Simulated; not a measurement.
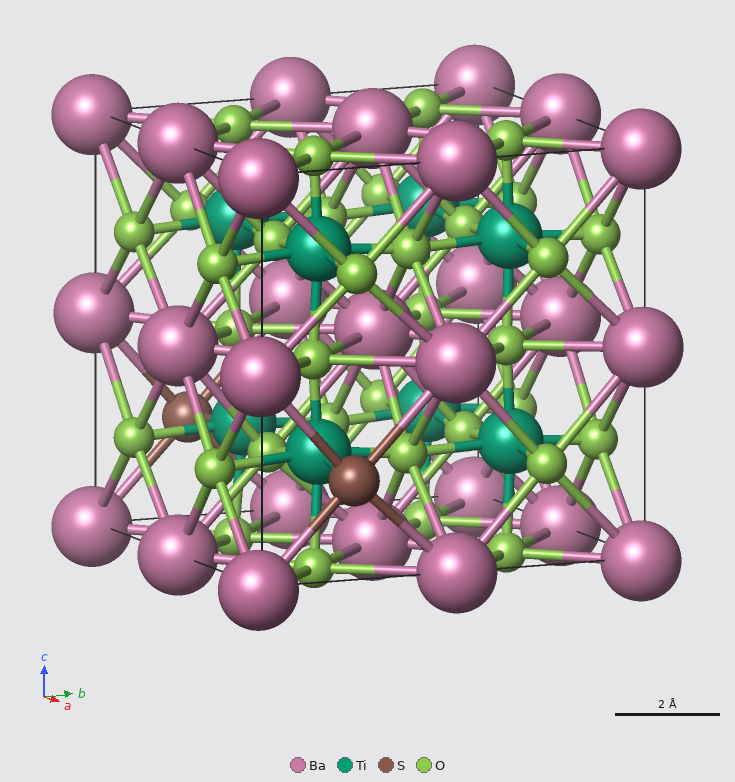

Figure 1. The structure (ball-and-stick view of the cell of the calculation, seen slightly off an axis). An atom can appear more than once, as a periodic image.

# Single-point calculation, with input and output: Ba8Ti8SO23 (part 1 of 2)

The run: single-point calculation of Ba8Ti8SO23 (defect cell, 40 atoms in the cell). Method and program: DFT PBE, scalar-relativistic, plane waves, PAW, spin-polarised.

The structure derives from an entry of the Crystallography Open Database.

The program's output
```
Warning: checkpoint.read: spin seed differs: saved 81ad18e9817e…, current 742932df1470…; the loaded state replaces the seed-built initial guess (but the starting_ns of a DFT+U solve that opens without the state's occupation matrices), so the run may converge into the producing seed's basin, or, where the symmetry group that follows from this deck's starting moments and starting_ns does not hold the saved magnetisation, lose that magnetisation at its first build. Where atoms have moved since the state was saved, this difference can also decide whether moments are moved with them. A self-consistent run of this deck without the state starts from its starting moments and, under a DFT+U term, its starting_ns
scf.n_extra_bands = 15 over 160 filled bands (N_el = 320.0): the run solves 175 bands
Engine: dft, aarch64-unknown-linux-gnu
Pseudopotentials: kind: paw
Pseudopotential: Ba, paw, valence charge 10, recommended cutoff 420 eV (normal), Ba.paw
Pseudopotential: Ti, paw, valence charge 12, recommended cutoff 420 eV (normal), Ti.paw
Pseudopotential: S, paw, valence charge 6, recommended cutoff 420 eV (normal), S.paw
Pseudopotential: O, paw, valence charge 6, recommended cutoff 420 eV (normal), O.paw
Functional definition: PBE
  parameter kappa = 0.804
  parameter beta = 0.06672455060314922
  exchange = pbe_x(kappa = kappa, mu = beta*pi^2/3)
  correlation = pbe_c(beta = beta)
Crystal: 40 atoms, lattice volume = 514.697 Å³
Basis set: ecut = 420 eV, 10019 PW (Γ), exchange–correlation on 108×108×108 points (8 copies of the dense FFT grid, shifted against one another)
Bands: 175, of which v1, the nominal top of the filled ones, is band 160 counted from 1 (159 counted from 0)
Symmetry: 1 space group operations
Space group: P1 (ITA 1), of the structure as read, at distance tolerance 8.0e-5 Å
k-points: 8
Non-local potential: Ba, projectors of the file, l = 0: 3, l = 1: 2, l = 2: 2, l = 3: 2
Non-local potential: Ti, projectors of the file, l = 0: 3, l = 1: 2, l = 2: 3, l = 3: 1
Non-local potential: S, projectors of the file, l = 0: 2, l = 1: 2, l = 2: 2
Non-local potential: O, projectors of the file, l = 0: 2, l = 1: 2, l = 2: 1
PAW form: soft (Blöchl's): semilocal exchange-correlation on the pseudo side does not see the compensation charge
PAW one-centre angular grid: Ba, 194 points (default); XC on 64 Gauss nodes
PAW one-centre angular grid: Ti, 590 points (default); XC on 64 Gauss nodes
PAW one-centre angular grid: S, 110 points (default); XC on 64 Gauss nodes
PAW one-centre angular grid: O, 110 points (default); XC on 64 Gauss nodes
Initial density: read from a saved state, or passed on in memory by an earlier SCF of this step, an earlier step, the calling program or the single point that the run made first
Stability of the state it starts from, as read at its close in the collinear treatment: not read negative (Ritz values of 1 − χ₀K, real part plus size of imaginary part, from 0.99 to 1.1, by its mixing steps under no symmetry); its run was given moments
Initial wavefunctions: pseudopotential atomic-orbital guess
Functional: x = pbe(κ = 0.804, μ = 0.2195149727645171), c = pbe(β = 0.06672455060314922)
iter 1 solved again at ethr=5.19e-8 eV; its pass at ethr=3.10e-3 eV (dr2=1.66e-4 eV) is discarded
SCF iter   1: F=—  HF=-81609.046600 eV  |F-HF|=—  |Δ(HF+E_count)|=         —  Δρ=6.86e-7 (↑6.80e-7 ↓6.86e-7)  dr2=1.11e-8  dr2_m=1.60e-12  M=0.000 μB ∫|m|=0.000 μB  β_m=0.30  ethr=5.19e-8  ⟨swp⟩=4.2  Hψ=22136  notcnv=0
eigensolver tolerance schedule: the retry pair's looser diagonalisation over-reported the residual by 14913.15 of it (diagonalisation noise at 0.33 of the residual, at the tolerance the schedule requests for it); recorded, not acted on — ethr = c·dr2/N_el stays at c = 1.0e-1
preconditioner: auto → Resta (q_TF=auto, 2.521 Å⁻¹)  ε∞=6.8  [insulator: Δε(μ)=1.766 eV  Ē_g=10.885 eV  σ=0.050 eV  W_gap=1.00  n_scr=146 (ndim 8)  ℏωp=26.2 eV  f_vac=0.000  D(μ)=0.00/eV (n_scr^D=0)  ε∞_Penn≈6.8]
spin=Collinear: Resta preconditioning applied to the charge; magnetization (m = ρ↑ − ρ↓) channel mixes plain (no charge-response kernel on spin).
SCF iter   2: F=—  HF=-81609.047396 eV  |F-HF|=—  |Δ(HF+E_count)|=   7.96e-4  Δρ=2.81e-7 (↑2.81e-7 ↓2.74e-7)  dr2=2.08e-9  dr2_m=1.01e-12  M=0.000 μB ∫|m|=0.000 μB  β_m=0.35  ethr=3.48e-12  ⟨swp⟩=8.4  Hψ=11906  notcnv=0
SCF iter   3: F=-81609.047396 eV  HF=-81609.047396 eV  |F-HF|=1.75e-10  |Δ(HF+E_count)|=  2.04e-10  Δρ=1.86e-7 (↑1.86e-7 ↓1.86e-7)  dr2=1.05e-9  dr2_m=5.36e-13  M=0.000 μB ∫|m|=0.000 μB  ethr=1.00e-12  ⟨swp⟩=1.0  Hψ=5664  notcnv=0
SCF 1 converged in 3 iterations: F = -81609.047396 eV  dr2 = 1.05e-9
  greatest PAW one-centre occupation: 0.999 electrons in one spin orbital (limit 2), on the Ti atom at site 11 (counted from 0), in its partial waves of l = 0
NSCF: frozen V_eff on 8 k-points
SCF converged after 3 iterations
Magnetization: 0.0000 μB (160.0000 up, 160.0000 down)
Absolute magnetization: 0.0000 μB (∫|ρ↑−ρ↓|, with the PAW one-centre terms)
Spin contamination: 0.0000 ħ² per cell (⟨S²⟩ above its minimum at these occupations)
Per-site moments (μB) at R_I (Å): [(2.9218863539215713e-9, 1.1464955957649579), (2.1560294042381094e-9, 1.1265406064084953), (2.2702650619585256e-9, 1.1268173682897082), (1.8875025878812034e-9, 1.1222554282332418), (3.014965306358382e-9, 1.0973586307281022), (3.256523415409759e-9, 1.1262069808287354), (3.2575843248609546e-9, 1.1261619470612216), (2.7829755299891044e-9, 1.1049968040493672), (3.745267000144198e-8, 0.7571734577353656), (3.470954516653996e-8, 0.752223054891679), (3.583219808777288e-8, 0.7518474550253689), (6.145210875283384e-10, 0.7754656731040918), (3.654473257339937e-8, 0.7579836883595568), (3.533108329809913e-8, 0.7521017258944453), (3.5949593178793535e-8, 0.7520150500675503), (1.5283566484790138e-9, 0.775700792279969), (-8.48679797948267e-9, 0.9084992133426084), (-2.2002523197675917e-9, 0.7960793447480929), (-3.4909451402009868e-9, 0.7993120337949777), (5.922985706921243e-9, 0.7929068574166672), (1.3785919919768911e-8, 0.7586120150382071), (-4.690375345396369e-9, 0.7850721791110611), (-6.6393049190434475e-9, 0.7878416061935111), (-3.2464779195420604e-9, 0.7904366433617777), (-7.274464986981565e-8, 0.7571734577353656), (-9.613024585861843e-8, 0.752223054891679), (-3.774417064316323e-9, 0.781980993327345), (3.881390388614511e-11, 0.7754656731040918), (-7.171770334112513e-8, 0.7579836883595568), (-9.533996893185198e-8, 0.7521017258944453), (-5.801256515645905e-9, 0.7831785475970938), (1.2248329269300023e-9, 0.775700792279969), (-7.168600255227316e-8, 0.7577958778593915), (-3.892383306465039e-9, 0.7816292943872998), (-9.752835177919123e-8, 0.7518474550253689), (6.918282082910968e-11, 0.7755249319519328), (-7.279224441147786e-8, 0.7579848472399375), (-3.0667947912238877e-9, 0.7835569671871067), (-9.595192043353892e-8, 0.7520150500675503), (1.2169628571691398e-9, 0.776012842953257)]
Free energy (F): -81609.047396 eV
Harris-Foulkes:  -81609.047396 eV  (|F-HF|=1.75e-10)
Internal energy: -81609.047396 eV  (E = F + TS)
E sigma→0 (E₀):  -81609.047396 eV
Fermi energy:    11.826562 eV
--- Per-component energies (eV) ---
  E_band       = -1043.606014
  E_kinetic    = 7730.923272
  E_local      = -16807.530534  (includes V_loc(G=0)·N_el)
  E_nonlocal   = 1616.027441
  E_hartree    = 6621.717045
  E_xc         = -3964.960213
  E_vxc        = -4375.682120  (∫ρ·V_xc dr)
  E_paw        = -54405.810869  (= ΣΔE_a)
  E_vpaw       = -2450.833352  (= ΣTr[D̂ρ^β])
  E_aug_tail   = 0.056334  (compensation charges beyond the density's cutoff)
  E_ewald      = -22399.469873
  E_smearing   = -0.000000  (= −TS)
  E_closure    = -0.000000  (closes the sum)
  Σ components = -81609.047396   (vs F -81609.047396, Δ=0.00e0)
--- Forces (eV/Å), atoms counted from 1 ---
  atom   1  Ba     0.00648399     0.00169017    -0.02398510
  atom   2  Ba    -0.00289882     0.00217284    -0.00247350
  atom   3  Ba     0.00411748    -0.00314015    -0.00114994
  atom   4  Ba    -0.00092304     0.00148626     0.00154686
  atom   5  Ba    -0.00238750    -0.00042286    -0.00338815
  atom   6  Ba     0.00446856    -0.00417025     0.00118934
  atom   7  Ba    -0.00184874     0.00255500     0.00644916
  atom   8  Ba     0.00287300     0.00426529     0.00210719
  atom   9  Ti     0.01607907     0.02565245    -0.01233455
  atom  10  Ti     0.01363278    -0.03638144     0.00177831
  atom  11  Ti     0.00135491     0.00503337    -0.00593814
  atom  12  Ti     0.01319329     0.00622153     0.01585652
  atom  13  Ti    -0.01453272    -0.00155605     0.00669147
  atom  14  Ti    -0.00079953    -0.00228499    -0.01436895
  atom  15  Ti    -0.01736574    -0.00048870    -0.00719268
  atom  16  Ti    -0.01011638     0.00727598     0.00461514
  atom  17  S      0.00518631    -0.00325714    -0.02644286
  atom  18  O     -0.01421577     0.01056060    -0.00656053
  atom  19  O      0.00559860    -0.00813724    -0.00649680
  atom  20  O     -0.00381414    -0.00166072    -0.00901339
  atom  21  O     -0.00325593    -0.00322655     0.00759781
  atom  22  O      0.00710418     0.00356177     0.00002708
  atom  23  O      0.00346743    -0.00181001     0.00476744
  atom  24  O      0.00411416    -0.00150634    -0.00191558
  atom  25  O     -0.00019240    -0.00485194     0.00755406
  atom  26  O     -0.00872929     0.00557722     0.00397256
  atom  27  O      0.00004886    -0.00110579    -0.00390341
  atom  28  O     -0.00153293    -0.00261780     0.00151410
  atom  29  O     -0.01051821    -0.00488134     0.01263473
  atom  30  O      0.00594444    -0.00718497     0.00943748
  atom  31  O     -0.00020768    -0.00565488     0.00081921
  atom  32  O      0.00389126     0.00169550    -0.00193696
  atom  33  O      0.00657159    -0.00869780     0.00448654
  atom  34  O     -0.00139943     0.01084712     0.00473995
  atom  35  O     -0.00400965     0.00512368     0.01196902
  atom  36  O     -0.00661913    -0.00213321    -0.00257379
  atom  37  O      0.00111260     0.00114723     0.00810496
  atom  38  O     -0.00244908    -0.00016252     0.00182813
  atom  39  O      0.00648615     0.00838876     0.00410246
  atom  40  O     -0.00392024     0.00208115     0.00571566
  max |Σ_I F_I| component: 1.69e-4 eV/Å
--- Band table (eV; the first three rows and the last of 16) ---
  k-point 0 ↑: bands = ["-45.8839", "-45.8636", "-45.6975", "-45.6957", "-45.6954", "-45.6871", "-45.5048", "-45.5017", "-22.1961", "-22.1799", "-22.1770", "-22.1605", "-22.1593", "-22.1350", "-22.0212", "-22.0186", "-22.0177", "-22.0093", "-22.0012", "-21.9982", "-21.9973", "-21.9959", "-21.9924", "-21.9888", "-21.9874", "-21.9342", "-21.9312", "-21.8949", "-21.8412", "-21.8343", "-21.8230", "-21.8165", "-14.1865", "-14.0677", "-14.0617", "-14.0536", "-13.9837", "-13.9828", "-13.9619", "-13.8988",
      "-6.7681", "-6.6008", "-6.5463", "-6.4876", "-6.1740", "-6.0292", "-6.0138", "-5.8250", "-5.7510", "-5.7267", "-5.6922", "-5.6905", "-5.6780", "-5.6642", "-5.6617", "-5.6551", "-5.5936", "-5.4952", "-5.4693", "-5.4465", "-5.4078", "-5.4036", "-5.3109", "-1.3250", "-0.1465", "-0.1246", "-0.1070", "0.5030", "0.5056", "0.5487", "0.5595", "0.5762", "0.6219", "0.6312", "0.6386", "0.7138", "0.7442", "0.7703", "0.7999", "0.8028",
      "0.8131", "0.8244", "0.9350", "1.0134", "1.0198", "1.0396", "1.0573", "1.6221", "5.9583", "6.1021", "6.3041", "6.3216", "6.3472", "6.3910", "6.4781", "6.5010", "6.5646", "6.5911", "6.7079", "6.8046", "6.8102", "6.8223", "6.8795", "7.4956", "7.5145", "7.5968", "7.6827", "7.6985", "7.7299", "7.7450", "7.7850", "7.8180", "7.8246", "7.8350", "7.8711", "7.9919", "8.0482", "8.1557", "8.2185", "8.2260",
      "8.2381", "8.3118", "8.3419", "8.3771", "8.3821", "8.4880", "8.5112", "8.6238", "8.6303", "8.7229", "8.7890", "8.7923", "8.8574", "8.8580", "8.8938", "8.9552", "9.1189", "9.1681", "9.3419", "9.3664", "9.4939", "9.5156", "9.5260", "9.5776", "9.5840", "9.6094", "9.6215", "9.6703", "9.6974", "9.7707", "9.7921", "9.9656", "10.0527", "10.0757", "10.3044", "10.3198", "10.3310", "10.3390", "10.9157", "10.9437",
      "12.7095", "12.7972", "12.9651", "13.0548", "13.1645", "13.4677", "14.1695", "14.2133", "14.2157", "14.2647", "14.2736", "14.3762", "14.3860", "14.4000", "14.4093"]
```

The run behind this (40 atoms in its input, 3 SCF iterations) needed 8.2 min of wall time on 4 threads of Arm Neoverse N1, with a peak memory of 3.2 GiB. Command: `dft run input.yaml --threads 4 --pin off --max-ram 10240MiB --backend cpu --events-out ev --progress --plain --runs-dir out`. The host was shared, and the program was a development build.
